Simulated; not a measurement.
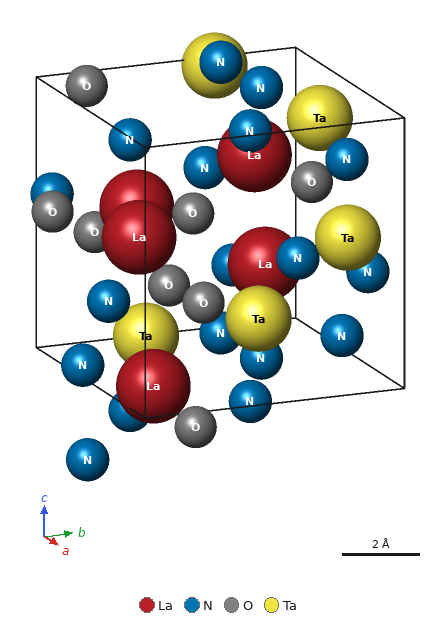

Fig. 1: The structure as given in the input (spheres-only view of the cell of the calculation, seen slightly off an axis; bonded neighbours outside the cell are drawn too).

## Density-of-states calculation, with input and output: LaTaN2O (part 1 of 2)

The run: density-of-states calculation of LaTaN2O (disordered cell, 25 atoms in the cell). Method and program: DFT PBE, scalar-relativistic, plane waves, PAW, no spin polarisation.

The structure derives from a Materials Project entry. It belongs to a series of runs on one base structure; here: the glass on a finer mesh. Figures and captions count atoms from 1; the log counts them from 0 in places.

## Input file
```yaml
crystal:
  lattice:
    - [7.3090109013, 0.0, 0.0]
    - [0.0, 7.3090109013, 0.0]
    - [0.0, 0.0, 7.3090109013]
  atoms:
    - { symbol: La, position: [0.5650423354, 0.6038208841, 0.7933093913] }
    - { symbol: La, position: [0.6125805186, 0.1387769294, 0.5522859001] }
    - { symbol: La, position: [0.8150687174, 0.1087805879, 1.0581259141] }
    - { symbol: La, position: [0.1498579739, 0.3245336597, 0.5237751836] }
    - { symbol: La, position: [0.3555544178, 0.7326134898, 0.3214420569] }
    - { symbol: "N", position: [0.2853831311, 0.7484114702, 0.9536568195] }
    - { symbol: "N", position: [0.9762288485, 0.7687515137, 0.2149237638] }
    - { symbol: "N", position: [0.446053923, 0.0912369831, 0.2776347021] }
    - { symbol: "N", position: [0.4850551553, 0.1578778538, 0.8769262664] }
    - { symbol: "N", position: [0.5418965113, 0.4842683455, 0.1428901983] }
    - { symbol: "N", position: [0.0865657704, 0.6145336821, 0.6204232704] }
    - { symbol: "N", position: [0.8667321382, 0.461352584, 0.9764846597] }
    - { symbol: "N", position: [0.7025871793, 0.7139434772, 0.4359273903] }
    - { symbol: "N", position: [0.1081802301, 0.0152739475, 0.5943624074] }
    - { symbol: "N", position: [0.8409218269, 0.8445863167, 0.822044272] }
    - { symbol: O, position: [0.8398244543, 0.2923041029, 0.3530407272] }
    - { symbol: O, position: [0.136016159, 0.137225639, 0.9875650782] }
    - { symbol: O, position: [0.1905132525, 0.4315189491, 0.2319927267] }
    - { symbol: O, position: [0.449258046, 0.8738491666, 0.6334908131] }
    - { symbol: O, position: [0.4608374116, 0.4114037268, 0.5708734065] }
    - { symbol: Ta, position: [1.0101914328, 0.6831871003, 0.9699038645] }
    - { symbol: Ta, position: [0.7770522473, 0.5307252914, 0.251428977] }
    - { symbol: Ta, position: [0.2807555596, 0.9754044483, 0.8149850796] }
    - { symbol: Ta, position: [0.3663679593, 0.2690954867, 0.1101722053] }
    - { symbol: Ta, position: [0.9378256191, 0.8074847589, 0.5623190383] }
basis:
  ecutwfc: 420
kpoints:
  mp_grid: { grid: [2, 2, 2] }
hamiltonian:
  xc: pbe
scf:
  occupations: { method: gaussian, width: 0.05 }
  n_extra_bands: 175
output:
  forces: true
  stress: true
  eigenvalues: true
  populations: true
  dos: { projected: true, de: 0.05 }
  bader: true
  write_density: true
  write_potential: true
  elf: true
  volumetric_format: npy
```

Run on 8 threads of Arm Neoverse V1, 24 GiB of memory available, shared host.

Launched with:
```bash
dft run input.yaml --threads 8 --pin off --max-ram 14336MiB --backend cpu --events-out ev --progress --plain --runs-dir out
```

## Output
```
La: projections on atomic orbitals take those of the free atom [Kr 4d10] 4f0 5s2 5p6 5d1 6s2, of charge +0.00 (hamiltonian.pseudopotentials.projection_atoms); the dataset's partial waves leave at most 1.9e-5 of an orbital's norm unspanned inside its sphere
scf.n_extra_bands = 175 over 100 filled bands (N_el = 200.0): the run solves 275 bands
Engine: dft, aarch64-unknown-linux-gnu
Pseudopotentials: kind: paw
Pseudopotential: La, paw, valence charge 11, recommended cutoff 420 eV (normal), La.paw
Pseudopotential: N, paw, valence charge 5, recommended cutoff 420 eV (normal), N.paw
Pseudopotential: O, paw, valence charge 6, recommended cutoff 420 eV (normal), O.paw
Pseudopotential: Ta, paw, valence charge 13, recommended cutoff 420 eV (normal), Ta.paw
Functional definition: PBE
  parameter kappa = 0.804
  parameter beta = 0.06672455060314922
  exchange = pbe_x(kappa = kappa, mu = beta*pi^2/3)
  correlation = pbe_c(beta = beta)
Crystal: 25 atoms, lattice volume = 390.459 Å³
Basis set: ecut = 420 eV, 7689 PW (Γ), exchange–correlation on 100×100×100 points (8 copies of the dense FFT grid, shifted against one another)
Bands: 275, of which v1, the nominal top of the filled ones, is band 100 counted from 1 (99 counted from 0)
Symmetry: 1 space group operations
Space group: P1 (ITA 1), of the structure as read, at distance tolerance 7.3e-5 Å
k-points: 8
Non-local potential: La, projectors of the file, l = 0: 3, l = 1: 2, l = 2: 2, l = 3: 3
Non-local potential: N, projectors of the file, l = 0: 2, l = 1: 2, l = 2: 1
Non-local potential: O, projectors of the file, l = 0: 2, l = 1: 2, l = 2: 1
Non-local potential: Ta, projectors of the file, l = 0: 3, l = 1: 2, l = 2: 2, l = 3: 1
PAW form: soft (Blöchl's): semilocal exchange-correlation on the pseudo side does not see the compensation charge
PAW one-centre angular grid: La, 590 points (default); XC on 64 Gauss nodes
PAW one-centre angular grid: N, 110 points (default); XC on 64 Gauss nodes
PAW one-centre angular grid: O, 110 points (default); XC on 64 Gauss nodes
PAW one-centre angular grid: Ta, 590 points (default); XC on 64 Gauss nodes
Initial density: superposition of atomic densities (neutral atoms: chi_scale 0, normalization atom), corrected by the library's trained network
Initial wavefunctions: pseudopotential atomic-orbital guess
Functional: x = pbe(κ = 0.804, μ = 0.2195149727645171), c = pbe(β = 0.06672455060314922)
SCF iter   1: F=—  HF=-87619.274375 eV  |F-HF|=—  |Δ(HF+E_count)|=         —  Δρ=5.83e-3  dr2=1.65e-1  ethr=1.77e-3  ⟨swp⟩=5.0  Hψ=8950  notcnv=0  defer=897
preconditioner: auto → Resta (q_TF=auto, 2.440 Å⁻¹)  ε∞=2.5  [insulator: Δε(μ)=1.970 eV  Ē_g=18.580 eV  σ=0.050 eV  W_gap=1.00  n_scr=92 (ndim 8)  ℏωp=23.0 eV  f_vac=0.031  D(μ)=0.00/eV (n_scr^D=0)  ε∞_Penn≈2.5]
SCF iter   2: F=—  HF=-87619.257262 eV  |F-HF|=—  |Δ(HF+E_count)|=   1.71e-2  Δρ=3.58e-3  dr2=3.40e-2  ethr=8.23e-5  ⟨swp⟩=1.9  Hψ=2550  notcnv=0  defer=1103
SCF iter   3: F=—  HF=-87619.255753 eV  |F-HF|=—  |Δ(HF+E_count)|=   1.51e-3  Δρ=1.65e-3  dr2=8.46e-3  ethr=1.70e-5  ⟨swp⟩=2.0  Hψ=1429  notcnv=0  defer=1103
SCF iter   4: F=—  HF=-87619.256936 eV  |F-HF|=—  |Δ(HF+E_count)|=   1.18e-3  Δρ=7.75e-4  dr2=2.56e-3  ethr=4.23e-6  ⟨swp⟩=2.0  Hψ=1236  notcnv=0  defer=1103
SCF iter   5: F=—  HF=-87619.257229 eV  |F-HF|=—  |Δ(HF+E_count)|=   2.93e-4  Δρ=2.47e-4  dr2=2.52e-4  ethr=1.28e-6  ⟨swp⟩=2.0  Hψ=1257  notcnv=0  defer=1103
SCF iter   6: F=—  HF=-87619.257336 eV  |F-HF|=—  |Δ(HF+E_count)|=   1.07e-4  Δρ=9.82e-5  dr2=4.61e-5  ethr=1.26e-7  ⟨swp⟩=2.0  Hψ=1637  notcnv=0  defer=1103
SCF iter   7: F=—  HF=-87619.256391 eV  |F-HF|=—  |Δ(HF+E_count)|=   9.45e-4  Δρ=4.12e-5  dr2=9.01e-6  ethr=2.30e-8  ⟨swp⟩=2.0  Hψ=1528  notcnv=0  defer=1135
SCF iter   8: F=—  HF=-87619.256398 eV  |F-HF|=—  |Δ(HF+E_count)|=   6.56e-6  Δρ=2.24e-5  dr2=2.47e-6  ethr=4.51e-9  ⟨swp⟩=2.0  Hψ=1958  notcnv=0  defer=1198
SCF iter   9: F=—  HF=-87619.256399 eV  |F-HF|=—  |Δ(HF+E_count)|=   1.07e-6  Δρ=8.05e-6  dr2=2.88e-7  ethr=1.23e-9  ⟨swp⟩=2.0  Hψ=1400  notcnv=0  defer=1215
SCF iter  10: F=-87619.256399 eV  HF=-87619.256399 eV  |F-HF|=2.99e-8  |Δ(HF+E_count)|=   3.18e-7  Δρ=4.51e-6  dr2=9.06e-8  ethr=5.00e-11  ⟨swp⟩=17.5  Hψ=18748  notcnv=0
SCF 1 converged in 10 iterations: F = -87619.256399 eV  dr2 = 9.06e-8
  greatest PAW one-centre occupation: 1.000 electrons in one spin orbital (limit 2), on the Ta atom at site 24 (counted from 0), in its partial waves of l = 0
```

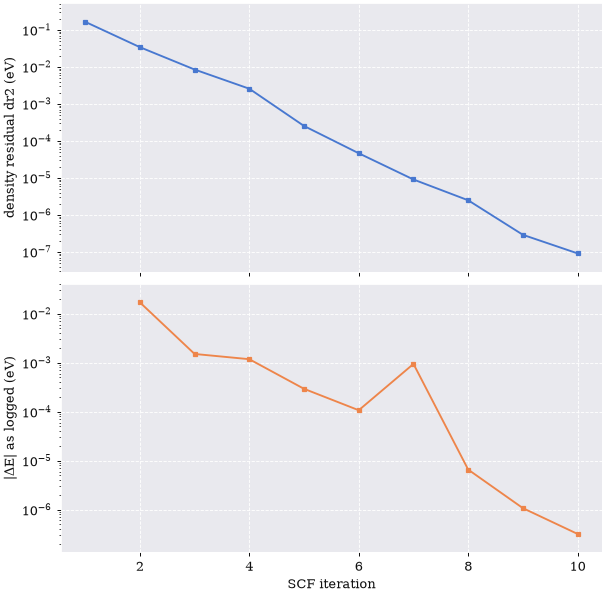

Fig. 2: Convergence of the self-consistent field: density residual dr2 and size of the energy change against the SCF iteration. The residual falls at every step.

```
SCF converged after 10 iterations
Free energy (F): -87619.256399 eV
Harris-Foulkes:  -87619.256399 eV  (|F-HF|=2.99e-8)
Internal energy: -87619.256399 eV  (E = F + TS)
E sigma→0 (E₀):  -87619.256399 eV
Fermi energy:    11.730393 eV
--- Per-component energies (eV) ---
  E_band       = -983.047925
  E_kinetic    = 4953.750020
  E_local      = -10757.144222  (includes V_loc(G=0)·N_el)
  E_nonlocal   = 1257.716176
  E_hartree    = 3905.019708
  E_xc         = -2757.919274
  E_vxc        = -2990.334881  (∫ρ·V_xc dr)
  E_paw        = -71131.707422  (= ΣΔE_a)
  E_vpaw       = -1257.080545  (= ΣTr[D̂ρ^β])
  E_aug_tail   = 0.013786  (compensation charges beyond the density's cutoff)
  E_ewald      = -13088.985172
  E_smearing   = -0.000000  (= −TS)
  E_closure    = -0.000000  (closes the sum)
  Σ components = -87619.256399   (vs F -87619.256399, Δ=0.00e0)
--- Forces (eV/Å), atoms counted from 1 ---
  atom   1  La     0.03729641     0.02129088     0.14544990
  atom   2  La     0.09584088     0.02121048     0.01704592
  atom   3  La     0.22352130     0.03700624    -0.35095680
  atom   4  La    -0.11619368    -0.04078050    -0.25944603
  atom   5  La     0.02922042     0.01250505    -0.10311528
  atom   6  N      0.04878852     0.10028151     0.24349632
  atom   7  N     -0.33718346     0.17741046     0.06924493
  atom   8  N     -0.00379002     0.02937709    -0.03686173
  atom   9  N     -0.03449362     0.07644087     0.18903328
  atom  10  N     -0.11637128     0.23389879     0.00213694
  atom  11  N      0.17323521     0.19504987     0.31168103
  atom  12  N     -0.01688263    -0.14754160     0.39320786
  atom  13  N     -0.06647123     0.05293385     0.16919106
  atom  14  N      0.13975278    -0.07161543     0.26743217
  atom  15  N     -0.13127631     0.00627307     0.33922166
  atom  16  O     -0.02579562     0.04066181     0.05176238
  atom  17  O     -0.01113317     0.21272568     0.12948574
  atom  18  O     -0.05260512     0.11355887    -0.04083919
  atom  19  O      0.01298008    -0.21893713    -0.13529227
  atom  20  O     -0.14220093     0.04765100    -0.09155085
  atom  21  Ta     0.28947477    -0.15092006    -0.79834732
  atom  22  Ta     0.06750555    -0.03464667    -0.09617826
  atom  23  Ta    -0.05113845    -0.04707313    -0.17569223
  atom  24  Ta     0.05062372    -0.44376319    -0.04199158
  atom  25  Ta    -0.06265902    -0.22295150    -0.19804808
  max |Σ_I F_I| component: 6.96e-5 eV/Å
--- Stress (GPa, compression-positive) ---
        2.709320      -1.151423      -5.279028
       -1.151424       0.120375      -3.336249
       -5.279028      -3.336249      -1.380508
  P = ⅓ Tr σ = 0.4831 GPa (4.831 kbar)
--- Band table (eV; the first three rows and the last of 8) ---
  k-point 0: bands = ["-56.9910", "-56.9691", "-56.8458", "-56.4667", "-56.4410", "-23.7727", "-23.7605", "-23.6942", "-23.6269", "-23.5851", ... 65 levels left out ..., "7.7725", "7.9327", "8.0339", "8.1759", "8.2123", "8.2557", "8.3252", "8.4463", "8.4883", "8.6985", "8.7629", "8.8578", "8.9324", "9.0631", "9.1915", "9.3797", "9.4659", "9.5909", "9.6939", "9.7366", "9.9288", "10.0626", "10.1397", "10.2609", "10.6018", "12.7038", "12.8561", "13.0520", "13.2009",
      "13.3757", "13.4385", "13.4797", "13.5311", "13.6151", "13.6650", "13.7113", "13.7574", "13.8001", "13.8126", "13.8643", "13.9051", "13.9536", "13.9931", "14.0705", "14.1214", "14.1583", "14.1705", "14.2266", "14.2748", "14.2987", "14.3776", "14.4139", "14.4457", "14.5055", "14.5240", "14.5477", "14.5714", "14.6229", "14.6346", "14.6652", "14.7076", "14.7772", "14.8435", "14.8615", "14.8894", "14.9423", "14.9498", "15.0533", "15.0740",
      "15.0990", "15.1943", "15.2297", "15.3387", "15.3842", "15.3955", "15.4572", "15.5323", "15.7162", "15.8009", "15.8415", "15.9207", "16.0377", "16.0995", "16.1359", "16.2820", "16.3336", "16.4379", "16.6361", "16.8090", "16.8660", "16.9420", "17.1100", "17.2634", "17.3648", "17.4994", "17.5324", "17.6014", "17.7626", "17.8701", "17.9027", "18.1003", "18.2511", "18.3798", "18.4143", "18.5656", "18.8321", "18.9193", "19.2974", "19.3449",
      "19.4610", "19.6937", "19.9221", "20.1528", "20.3947", "20.7827", "20.8725", "21.3027", "21.5510", "21.9957", "22.0771", "22.1708", "22.5373", "22.6798", "22.7381", "22.9646", "23.1402", "23.2742", "23.4494", "23.5890", "23.8442", "23.9667", "24.0368", "24.1173", "24.4449", "24.8142", "24.9545", "25.0727", "25.1767", "25.5061", "25.7284", "25.7603", "25.9408", "26.0739", "26.1323", "26.3820", "26.5082", "26.8411", "27.0402", "27.1653",
      "27.2033", "27.3164", "27.4723", "27.6808", "27.8045", "27.9134", "28.1291", "28.2720", "28.4707", "28.5649", "28.8503", "29.0446", "29.2186", "29.3692", "29.5123", "29.5297", "29.6600", "29.8543", "29.9629", "30.1235", "30.2005", "30.4268", "30.5500", "30.5668", "30.7375", "31.0128", "31.1906", "31.2293", "31.4729", "31.4861", "31.8041", "31.8621", "31.9930", "32.1483", "32.3602", "32.4586", "32.6559", "32.7625", "32.8628", "33.0216",
      "33.0857", "33.1249", "33.2967", "33.5930", "33.8439", "33.8639", "33.9950", "34.1316", "34.2681", "34.3666", "34.4710"]
  k-point 1: bands = ["-56.9909", "-56.9691", "-56.8458", "-56.4667", "-56.4410", "-23.7726", "-23.7602", "-23.6931", "-23.6276", "-23.5830", ... 65 levels left out ..., "7.8507", "7.9704", "8.1256", "8.1661", "8.2209", "8.2863", "8.3768", "8.4144", "8.5341", "8.6132", "8.7275", "8.7713", "8.9238", "8.9963", "9.0897", "9.1911", "9.3057", "9.4569", "9.5834", "9.7808", "10.0570", "10.2199", "10.3183", "10.4161", "10.5964", "12.7883", "12.9940", "13.1128", "13.2269",
      "13.3206", "13.4480", "13.4788", "13.5079", "13.6184", "13.6404", "13.7204", "13.7682", "13.7865", "13.8343", "13.8928", "13.9172", "13.9715", "14.0453", "14.0629", "14.0830", "14.1385", "14.1642", "14.2070", "14.2461", "14.3247", "14.3564", "14.4480", "14.4605", "14.4703", "14.5039", "14.5646", "14.5846", "14.6137", "14.6477", "14.7059", "14.7330", "14.7724", "14.7968", "14.8144", "14.8948", "14.9884", "15.0171", "15.0260", "15.0712",
      "15.0997", "15.1859", "15.2197", "15.2586", "15.3291", "15.4055", "15.5506", "15.6492", "15.7079", "15.7727", "15.9062", "15.9355", "16.0601", "16.1748", "16.3307", "16.3951", "16.4564", "16.5476", "16.6552", "16.7217", "16.7411", "16.8711", "17.0006", "17.0676", "17.1593", "17.3534", "17.4299", "17.5336", "17.6769", "17.7509", "17.8960", "17.9999", "18.1706", "18.1998", "18.5233", "18.6636", "18.7116", "18.9249", "19.2236", "19.3852",
      "19.4381", "19.5464", "19.9235", "20.3491", "20.6429", "20.8792", "20.9959", "21.0845", "21.4395", "21.6349", "21.9727", "22.2171", "22.3155", "22.4000", "22.7066", "23.0070", "23.1910", "23.2421", "23.4084", "23.7244", "23.8880", "24.0259", "24.3175", "24.4397", "24.6343", "24.8798", "25.0172", "25.2878", "25.3269", "25.5388", "25.6303", "25.8860", "26.1069", "26.1787", "26.2341", "26.3909", "26.5647", "26.6407", "26.7555", "26.9577",
      "27.1252", "27.2540", "27.5588", "27.5730", "27.8127", "28.0343", "28.2135", "28.3340", "28.4074", "28.6132", "28.6379", "28.7942", "28.9751", "28.9895", "29.4063", "29.4449", "29.7572", "29.8936", "30.1150", "30.2203", "30.4413", "30.4525", "30.6421", "30.8177", "30.9248", "31.0549", "31.1584", "31.2643", "31.5277", "31.6153", "31.6821", "31.9851", "32.0725", "32.1552", "32.3675", "32.4290", "32.6956", "32.7637", "32.8365", "33.1619",
      "33.3372", "33.3983", "33.4764", "33.6011", "33.7451", "33.9445", "33.9871", "34.1270", "34.2179", "34.3838", "34.5400"]
```

Time and hardware: the PBE single point behind this (25 atoms in its input) needed 49 s of wall time on 8 threads of Arm Neoverse V1. The machine was shared, and the program was a development build.
